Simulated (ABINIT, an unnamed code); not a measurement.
## CsCaH3 (Pm-3m): the gap against temperature

Wanted: the electron-phonon correction to the gap of CsCaH3 (Pm-3m).

Method: DFT LDA, scalar-relativistic, plane waves, PseudoDojo norm-conserving pseudopotentials, in ABINIT 10.8.3.

### 1. Set-up

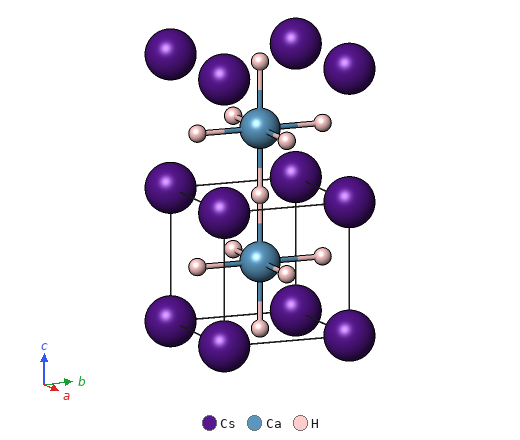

The cell as given, slightly off an axis (caesium purple, calcium blue, hydrogen pink). 1×1×2 cells are drawn. Some periodic images of atoms are drawn too.

### 2. Relaxing the cell and atoms

The harmonic expansion needs vanishing forces, and a free crystal bears no stress, so cell and atoms are brought to rest. Stress is more sensitive to the basis than forces are: the last 3 Ha under the cutoff are smoothed with ecutsm, and the cutoff is raised above that of the later runs.

The starting cell comes from a relaxation made beforehand in the unnamed code (LDA, PseudoDojo NC).

Input file relax.abi:

```
# relaxation
ionmov 2
optcell 2
dilatmx 1.08
ntime 40
tolmxf 1.0d-05
tolvrs 1.0d-14
prtwf 0
prtden 0
chksymtnons 0

# basis, mesh and filling
ecut 39.0
ecutsm 3.0
ngkpt 4 4 4
nshiftk 1
shiftk 0.0 0.0 0.0
istwfk *1
occopt 1
nband 11
nstep 100
diemac 9.0
prtebands 0
prtgsr 0
useylm 1

# cell and atoms
acell 3*1.0 Angstrom
rprim 
    4.468939119 0.0 0.0
    0.0 4.468939119 0.0
    0.0 0.0 4.468939119
ntypat 3
znucl 55 20 1
natom 5
typat 1 2 3 3 3
xred 
    0.0 0.0 0.0
    0.5 0.5 0.5
    0.5 0.0 0.5
    0.0 0.5 0.5
    0.5 0.5 0.0
pp_dirpath "./pseudo"
pseudos "Cs.upf, Ca.upf, H.upf"
```

On the command line:

```
OMP_NUM_THREADS=1 mpirun -n 4 abinit relax.abi > relax.log
```

Numbers of over 12 decimals in the logs are rounded to 6 here.

relax.abo, the main output file:

```text
[banners, grids, parts of the stress and lines that vanish by symmetry left out]
- input  file    -> relax.abi
- output file    -> relax.abo
- root for input  files -> relaxi
[...]
Symmetries : space group Pm -3 m (#221); Bravais cP (primitive cubic)
[...]
mpw =        8858          nfft =      157464          nkpt =          10
[...]
== DATASET  1 ==================================================================
[...]
cutoff_energies: {ecut:  39.0, pawecutdg:  -1.0, }
[...]
ETOT  1  -63.849773579256    -6.385E+01 3.600E-02 5.201E+02
 ETOT  2  -63.916158563814    -6.638E-02 1.064E-04 3.156E+01
 ETOT  3  -63.918123252331    -1.965E-03 6.721E-05 3.266E+00
 ETOT  4  -63.918255119123    -1.319E-04 4.319E-06 7.586E-02
 ETOT  5  -63.918262416534    -7.297E-06 2.683E-07 3.585E-03
[...]
At SCF step   13       vres2   =  6.32E-16 < tolvrs=  1.00E-14 =>converged.
[...]
sigma(1 1)=  9.94376151E-07  sigma(3 2)=  0.00000000E+00
  sigma(2 2)=  9.94376151E-07  sigma(3 1)=  0.00000000E+00
  sigma(3 3)=  9.94376151E-07  sigma(2 1)=  0.00000000E+00
[...]
convergence: {deltae:  4.370E-12, res2:  6.322E-16, residm:  2.900E-16, diffor: null, }
etotal    :  -6.39182628E+01
[...]
ETOT  1  -63.918262791834    -6.392E+01 8.864E-11 7.057E-04
[...]
At SCF step    9       vres2   =  7.82E-15 < tolvrs=  1.00E-14 =>converged.
[...]
sigma(1 1)=  9.08492874E-07  sigma(3 2)=  0.00000000E+00
  sigma(2 2)=  9.08492874E-07  sigma(3 1)=  0.00000000E+00
  sigma(3 3)=  9.08492874E-07  sigma(2 1)=  0.00000000E+00
[...]
convergence: {deltae:  5.137E-12, res2:  7.821E-15, residm:  5.115E-19, diffor: null, }
etotal    :  -6.39182628E+01
[...]
ETOT  1  -63.918258137510    -6.392E+01 3.680E-01 7.895E-02
[...]
ETOT 10  -63.918263095186     2.331E-12 1.107E-17 2.432E-14
 ETOT 11  -63.918263095189    -2.778E-12 3.838E-17 1.102E-15
 At SCF step   11       vres2   =  1.10E-15 < tolvrs=  1.00E-14 =>converged.
[...]
sigma(1 1)= -9.72514806E-10  sigma(3 2)=  0.00000000E+00
  sigma(2 2)= -9.72514806E-10  sigma(3 1)=  0.00000000E+00
  sigma(3 3)= -9.72514810E-10  sigma(2 1)=  0.00000000E+00
[...]
convergence: {deltae: -2.778E-12, res2:  1.102E-15, residm:  3.838E-17, diffor: null, }
etotal    :  -6.39182631E+01
[...]
At Broyd/MD step   3, gradients are converged :
[...]
sigma(1 1)= -9.72514806E-10  sigma(3 2)=  0.00000000E+00
  sigma(2 2)= -9.72514806E-10  sigma(3 1)=  0.00000000E+00
  sigma(3 3)= -9.72514810E-10  sigma(2 1)=  0.00000000E+00
[...]
- sigma(1 1)= -2.86123734E-05  sigma(3 2)=  0.00000000E+00
- sigma(2 2)= -2.86123734E-05  sigma(3 1)=  0.00000000E+00
- sigma(3 3)= -2.86123736E-05  sigma(2 1)=  0.00000000E+00
[...]
fcart     -0.0000000000E+00 -0.0000000000E+00 -0.0000000000E+00
           strten     -9.7251480567E-10 -9.7251480610E-10 -9.7251481044E-10
================================================================================

[key lines of the parts left out:]
pressure_GPa:   2.8612E-05
Total energy (etotal) [Ha]= -6.39182630951890E+01
```

Wall time 57 s (4 MPI ranks of Arm Neoverse N1, shared host).

Little changed from the start: no atom moved by 0.005 Å and no cell edge by 0.1 %.

This step gave:

```yaml
volume_per_atom: 17.83 Å³
pressure: 2.86e-5 GPa
```

### 3. Self-consistent run for the response

The response is built on these wavefunctions, so the potential is converged far more tightly than an energy would need.

Input file gs.abi:

```
# ground state
tolvrs 1.0d-16
prtden 1
prtwf 1
prtpot 1

# basis, mesh and filling
ecut 31.0
ngkpt 4 4 4
nshiftk 1
shiftk 0.0 0.0 0.0
istwfk *1
occopt 1
nband 11
nstep 100
diemac 9.0
prtebands 0
prtgsr 0
useylm 1

# cell and atoms
acell 3*1.0 Angstrom
rprim 
    4.46739704 0.0 0.0
    0.0 4.46739704 0.0
    0.0 0.0 4.46739704
ntypat 3
znucl 55 20 1
natom 5
typat 1 2 3 3 3
xred 
    0.0 0.0 0.0
    0.5 0.5 0.5
    0.5 0.0 0.5
    0.0 0.5 0.5
    0.5 0.5 0.0
pp_dirpath "./pseudo"
pseudos "Cs.upf, Ca.upf, H.upf"
```

On the command line:

```
OMP_NUM_THREADS=1 mpirun -n 4 abinit gs.abi > gs.log
```

gs.abo, the main output file:

```text
[banners, grids, parts of the stress and lines that vanish by symmetry left out]
- input  file    -> gs.abi
- output file    -> gs.abo
- root for input  files -> gsi
[...]
Symmetries : space group Pm -3 m (#221); Bravais cP (primitive cubic)
[...]
mpw =        4982          nfft =       91125          nkpt =          10
[...]
== DATASET  1 ==================================================================
[...]
cutoff_energies: {ecut:  31.0, pawecutdg:  -1.0, }
[...]
ETOT  1  -63.847847266262    -6.385E+01 2.894E-02 3.135E+02
 ETOT  2  -63.916120349979    -6.827E-02 7.099E-05 1.602E+01
 ETOT  3  -63.917909831684    -1.789E-03 6.458E-05 1.695E+00
 ETOT  4  -63.918029067678    -1.192E-04 3.834E-06 4.310E-02
 ETOT  5  -63.918035838150    -6.770E-06 2.708E-07 1.993E-03
[...]
ETOT 14  -63.918036194105    -8.100E-13 1.086E-18 9.522E-16
 ETOT 15  -63.918036194105     1.847E-13 1.581E-19 2.766E-17
 At SCF step   15       vres2   =  2.77E-17 < tolvrs=  1.00E-16 =>converged.
[...]
sigma(1 1)=  3.22489782E-06  sigma(3 2)=  0.00000000E+00
  sigma(2 2)=  3.22489782E-06  sigma(3 1)=  0.00000000E+00
  sigma(3 3)=  3.22489782E-06  sigma(2 1)=  0.00000000E+00
[...]
convergence: {deltae:  1.847E-13, res2:  2.766E-17, residm:  1.581E-19, diffor: null, }
etotal    :  -6.39180362E+01
[...]
sigma(1 1)=  3.22489782E-06  sigma(3 2)=  0.00000000E+00
  sigma(2 2)=  3.22489782E-06  sigma(3 1)=  0.00000000E+00
  sigma(3 3)=  3.22489782E-06  sigma(2 1)=  0.00000000E+00
[...]
- sigma(1 1)=  9.48797695E-02  sigma(3 2)=  0.00000000E+00
- sigma(2 2)=  9.48797695E-02  sigma(3 1)=  0.00000000E+00
- sigma(3 3)=  9.48797695E-02  sigma(2 1)=  0.00000000E+00
[...]
fcart     -0.0000000000E+00 -0.0000000000E+00 -0.0000000000E+00
           strten      3.2248978186E-06  3.2248978186E-06  3.2248978186E-06
================================================================================

[key lines of the parts left out:]
pressure_GPa:  -9.4880E-02
```

Wall time 18 s (4 MPI ranks); 72 s of CPU time.

This step gave:

```
pressure : -0.09488 GPa
```

The cell stands at -0.095 GPa, close enough for phonons.

### 4. The gap at rest

Empty bands on the ground state's density check that the gap assumed so far is there in this cell.

Input file gap.abi:

```
# empty bands on the ground state's density
iscf -2
getden_filepath "gso_DEN"
tolwfr 1.0d-12
nbdbuf 2
prtwf 0

# basis, mesh and filling
ecut 31.0
ngkpt 4 4 4
nshiftk 1
shiftk 0.0 0.0 0.0
istwfk *1
occopt 1
nband 15
nstep 100
diemac 9.0
prtebands 0
prtgsr 0
useylm 1

# cell and atoms
acell 3*1.0 Angstrom
rprim 
    4.46739704 0.0 0.0
    0.0 4.46739704 0.0
    0.0 0.0 4.46739704
ntypat 3
znucl 55 20 1
natom 5
typat 1 2 3 3 3
xred 
    0.0 0.0 0.0
    0.5 0.5 0.5
    0.5 0.0 0.5
    0.0 0.5 0.5
    0.5 0.5 0.0
pp_dirpath "./pseudo"
pseudos "Cs.upf, Ca.upf, H.upf"
```

On the command line:

```
OMP_NUM_THREADS=1 mpirun -n 4 abinit gap.abi > gap.log
```

gap.abo, the main output file:

```text
[banners, grids, parts of the stress and lines that vanish by symmetry left out]
- input  file    -> gap.abi
- output file    -> gap.abo
- root for input  files -> gapi
[...]
Symmetries : space group Pm -3 m (#221); Bravais cP (primitive cubic)
[...]
mpw =        4982          nfft =       91125          nkpt =          10
[...]
== DATASET  1 ==================================================================
[...]
cutoff_energies: {ecut:  31.0, pawecutdg:  -1.0, }
[...]
-outvars: echo values of variables after computation
            acell      1.8897261259E+00  1.8897261259E+00  1.8897261259E+00 Bohr
================================================================================
```

Elapsed: 21 s, on 4 MPI ranks; 85 s of CPU time.

Read from the output:

```yaml
gap_on_the_k_mesh: 2.667 eV
```

In this cell the gap on the mesh is 2.7 eV, direct, so fixed occupations hold.

### 5. Linear response at Γ

The derivative of the wavefunctions by k comes first, since the response to a field is built on it; then the field and the displacements that symmetry doesn't supply are solved at q = 0.

It reads the wavefunctions written in step 3.

Input file dfpt_gamma.abi:

```
ndtset 2

# common to the responses
getwfk_filepath "gso_WFK"
kptopt 2
nqpt 1
qpt 0.0 0.0 0.0
asr 0
chneut 0

# d/dk
rfelfd1 2
rfdir1 1 1 1
iscf1 -3
tolwfr1 1.0d-20

# displacements, field
rfphon2 1
rfatpol2 1 5
rfdir2 1 1 1
rfelfd2 3
getddk2 1
tolvrs2 1.0d-10
prtwf2 0
prtpot2 1

# basis, mesh and filling
ecut 31.0
ngkpt 4 4 4
nshiftk 1
shiftk 0.0 0.0 0.0
istwfk *1
occopt 1
nband 11
nstep 100
diemac 9.0
prtebands 0
prtgsr 0
useylm 1

# cell and atoms
acell 3*1.0 Angstrom
rprim 
    4.46739704 0.0 0.0
    0.0 4.46739704 0.0
    0.0 0.0 4.46739704
ntypat 3
znucl 55 20 1
natom 5
typat 1 2 3 3 3
xred 
    0.0 0.0 0.0
    0.5 0.5 0.5
    0.5 0.0 0.5
    0.0 0.5 0.5
    0.5 0.5 0.0
pp_dirpath "./pseudo"
pseudos "Cs.upf, Ca.upf, H.upf"
```

On the command line:

```
OMP_NUM_THREADS=1 mpirun -n 4 abinit dfpt_gamma.abi > dfpt_gamma.log
```

dfpt_gamma.abo, the main output file:

```text
[banners, grids, parts of the stress and lines that vanish by symmetry left out]
- input  file    -> dfpt_gamma.abi
- output file    -> dfpt_gamma.abo
- root for input  files -> dfpt_gammai
[...]
DATASET    1 : space group Pm -3 m (#221); Bravais cP (primitive cubic)
[...]
nfft =       91125          nkpt =          36
[...]
DATASET    2 : space group Pm -3 m (#221); Bravais cP (primitive cubic)
[...]
nfft =       91125          nkpt =          36
[...]
== DATASET  1 ==================================================================
[...]
cutoff_energies: {ecut:  31.0, pawecutdg:  -1.0, }
[...]
-  1.00000   1.00000  180309                  znucl, zion, pspdat
[...]
Perturbation : derivative vs k along direction   1
[...]
-ETOT  1  -12.218456477534     -1.222E+01 1.748E-01 0.000E+00
 ETOT  2  -12.267677228848     -4.922E-02 2.846E-03 0.000E+00
 ETOT  3  -12.268498021891     -8.208E-04 1.605E-04 0.000E+00
 ETOT  4  -12.268523750153     -2.573E-05 2.965E-06 0.000E+00
 ETOT  5  -12.268524831921     -1.082E-06 3.939E-07 0.000E+00
[...]
At SCF step   17   max residual=  9.98E-21 < tolwfr=  1.00E-20 =>converged.
[...]
Perturbation : derivative vs k along direction   2
[...]
-ETOT  1  -12.217940080197     -1.222E+01 1.748E-01 0.000E+00
[...]
At SCF step   17   max residual=  9.98E-21 < tolwfr=  1.00E-20 =>converged.
[...]
Perturbation : derivative vs k along direction   3
[...]
-ETOT  1  -12.218456544888     -1.222E+01 1.748E-01 0.000E+00
[...]
At SCF step   17   max residual=  9.99E-21 < tolwfr=  1.00E-20 =>converged.
[...]
1        1       1.0510405006   -0.0000000000
     1        2       0.0000000000    0.0000000000
     1        3       0.0000000000    0.0000000000
     2        1       0.0000000000    0.0000000000
     2        2       1.0510405006   -0.0000000000
     2        3       0.0000000000    0.0000000000
     3        1       0.0000000000    0.0000000000
     3        2       0.0000000000    0.0000000000
     3        3       1.0510405005    0.0000000000
[...]
== DATASET  2 ==================================================================
[...]
cutoff_energies: {ecut:  31.0, pawecutdg:  -1.0, }
[...]
Perturbation : displacement of atom   1   along direction   1
[...]
-ETOT  1   1.570553     -6.880E+02 1.449E+00 8.795E+01
[...]
At SCF step   10       vres2   =  6.29E-12 < tolvrs=  1.00E-10 =>converged.
[...]
Perturbation : displacement of atom   2   along direction   1
[...]
-ETOT  1   7.789465     -3.219E+03 1.388E+01 5.567E+02
[...]
At SCF step   11       vres2   =  1.63E-11 < tolvrs=  1.00E-10 =>converged.
[...]
Perturbation : displacement of atom   3   along direction   1
[...]
-ETOT  1   1.124714     -7.086E+01 3.257E-01 1.959E+03
[...]
At SCF step   10       vres2   =  3.55E-11 < tolvrs=  1.00E-10 =>converged.
[...]
Perturbation : displacement of atom   3   along direction   2
[...]
-ETOT  1   4.209415     -7.218E+01 3.499E-01 2.868E+03
[...]
At SCF step   10       vres2   =  2.87E-11 < tolvrs=  1.00E-10 =>converged.
[...]
Perturbation : homogeneous electric field along direction   1
[...]
-ETOT  1  -71.761699946161     -7.176E+01 3.410E+00 7.641E+03
[...]
ETOT 10  -76.588406040416     -8.131E-11 1.205E-11 1.158E-09
 ETOT 11  -76.588406040422     -5.983E-12 7.373E-13 3.445E-12
 At SCF step   11       vres2   =  3.45E-12 < tolvrs=  1.00E-10 =>converged.
[...]
Dielectric tensor, in cartesian coordinates,
[...]
1    7   1    7         3.8877509774        -0.0000000000
   1    7   2    7        -0.0000000000        -0.0000000000
   1    7   3    7        -0.0000000000        -0.0000000000
   2    7   1    7        -0.0000000000        -0.0000000000
   2    7   2    7         3.8877509774        -0.0000000000
   2    7   3    7        -0.0000000000        -0.0000000000
   3    7   1    7        -0.0000000000        -0.0000000000
   3    7   2    7        -0.0000000000        -0.0000000000
   3    7   3    7         3.8877509774        -0.0000000000
  Effective charges, in cartesian coordinates,
[...]
1    1   1    7         1.0940303831         0.0000000000
   2    1   1    7         0.0000000000         0.0000000000
   3    1   1    7         0.0000000000         0.0000000000
   1    2   1    7         1.9297818337         0.0000000000
   2    2   1    7         0.0000000000         0.0000000000
[...]
Effective charges, in cartesian coordinates,
[...]
2    7   1    5         0.0000000000         0.0000000000
   3    7   1    5         0.0000000000         0.0000000000
   1    7   2    5         0.0000000000         0.0000000000
   2    7   2    5        -0.9707519765         0.0000000000
   3    7   2    5         0.0000000000         0.0000000000
   1    7   3    5         0.0000000000         0.0000000000
   2    7   3    5         0.0000000000         0.0000000000
   3    7   3    5        -1.1016026739         0.0000000000
  Phonon wavevector (reduced coordinates) :  0.00000  0.00000  0.00000
 Phonon energies in Hartree :
[...]
Phonon frequencies in cm-1    :
- -5.979153E-01 -5.979151E-01 -5.979145E-01  1.172776E+02  1.172776E+02
-  1.172776E+02  4.322657E+02  4.322657E+02  4.322657E+02  4.606819E+02
-  4.606819E+02  4.606819E+02  1.109730E+03  1.109730E+03  1.109730E+03
  Phonon at Gamma, with non-analyticity in the
[...]
Phonon energies in Hartree :
[...]
Phonon frequencies in cm-1    :
- -5.979153E-01 -5.979151E-01 -4.903833E-01  1.172776E+02  1.172776E+02
-  1.179652E+02  4.322657E+02  4.322657E+02  4.322657E+02  4.606819E+02
-  4.606819E+02  6.815289E+02  1.109730E+03  1.109730E+03  1.195789E+03
  Phonon at Gamma, with non-analyticity in the
[...]
Phonon energies in Hartree :
[...]
Phonon frequencies in cm-1    :
- -5.979153E-01 -5.979145E-01 -4.903840E-01  1.172776E+02  1.172776E+02
-  1.179652E+02  4.322657E+02  4.322657E+02  4.322657E+02  4.606819E+02
-  4.606819E+02  6.815289E+02  1.109730E+03  1.109730E+03  1.195789E+03
  Phonon at Gamma, with non-analyticity in the
[...]
Phonon energies in Hartree :
[...]
Phonon frequencies in cm-1    :
- -5.979151E-01 -5.979145E-01 -4.903842E-01  1.172776E+02  1.172776E+02
-  1.179652E+02  4.322657E+02  4.322657E+02  4.322657E+02  4.606819E+02
-  4.606819E+02  6.815289E+02  1.109730E+03  1.109730E+03  1.195789E+03
[...]
fcart2     0.0000000000E+00  0.0000000000E+00  0.0000000000E+00
           strten2     0.0000000000E+00  0.0000000000E+00  0.0000000000E+00
================================================================================
```

It took 3.9 min on 4 MPI ranks; 16 min of CPU time.

This step gave:

```
miss of the charge sum rule                                       : 0.01929 e
largest acoustic frequency at the zone centre before the sum rule : -0.6 cm⁻¹
highest optical zone-centre mode (no LO-TO term)                  : 1110 cm⁻¹
lowest optical zone-centre mode                                   : 117.3 cm⁻¹
mean high-frequency dielectric constant                           : 3.888
largest Born charge in size (third of the trace)                  : 1.930 e
```

Born charge (rows field, columns displacement), before the sum rule (e), principal values of the symmetric part by kind of site:

| atom | atoms with these values | low | middle | high | mean |
| --- | --- | --- | --- | --- | --- |
| Cs1 | 1 | 1.09 | 1.09 | 1.09 | 1.09 |
| Ca2 | 1 | 1.93 | 1.93 | 1.93 | 1.93 |
| H3 | 3 | -1.10 | -0.97 | -0.97 | -1.01 |

In full for Ca2:

```
1.93 0.00 0.00
0.00 1.93 0.00
0.00 0.00 1.93
```

High-frequency dielectric tensor:

```
3.89 0.00 0.00
0.00 3.89 0.00
0.00 0.00 3.89
```

The acoustic modes at Γ come out as far as 0.6 cm⁻¹ from zero, where they should vanish, a small numerical error; the Born charges miss their sum rule by 0.019 e, which is good.

(Part 1 of 5 ends here.)

[Host names and launcher messages were left out of these logs when they were recorded.]

[Logs are printed without paths, hosts, clocks, repeated set-up lines and the standing remarks that a program may print on its own settings, such as how far it seeks lower states.]

[Hosts, paths, dates, database ids (printed as entryN), source tags and the programs' standing remarks are cut or masked in the printed files.]
